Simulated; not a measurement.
# TiAl₃: electrical resistivity against temperature

TiAl₃, tetragonal, space group I4/mmm (No. 139); a = 3.845 Å and c = 8.621 Å. Computed with PBE: phonons by linear response on 4 × 4 × 4 wavevectors and couplings interpolated to a 28 × 28 × 28 mesh, at the computed lattice constants.

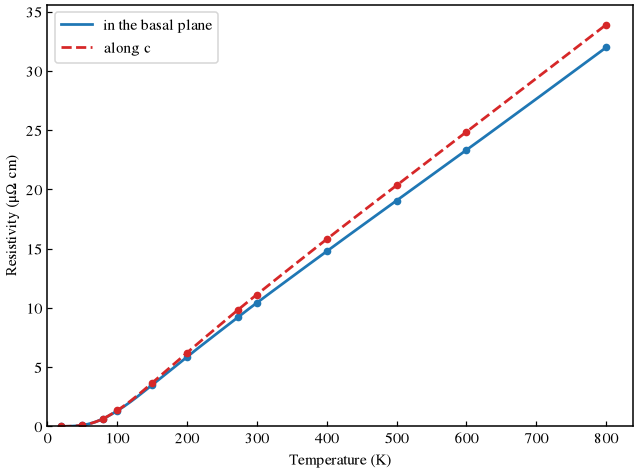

At 300 K scattering by phonons gives 10.4 μΩ cm in the basal plane and 11.1 μΩ cm along c. Between 20 and 50 K the resistivity rises as T to the power 4.9: fewer phonons are excited, and those that are scatter electrons through small angles. Impurities, defects and surfaces, which add to the resistivity of a real sample, are left out.

The structure is taken as given: this run doesn't tell whether it is the form that the compound takes at room conditions.

Cost of the run (DFPT phonons and electron-phonon coupling, PBE, TiAl3, 4 atoms, k-mesh 20×20×20, cutoff 420 eV, q-mesh 4×4×4, dense mesh 28×28×28): 5 min of wall time on 1 × NVIDIA GB200 (shared by up to 2 runs) with 16 threads of Arm Neoverse V2, shared host.
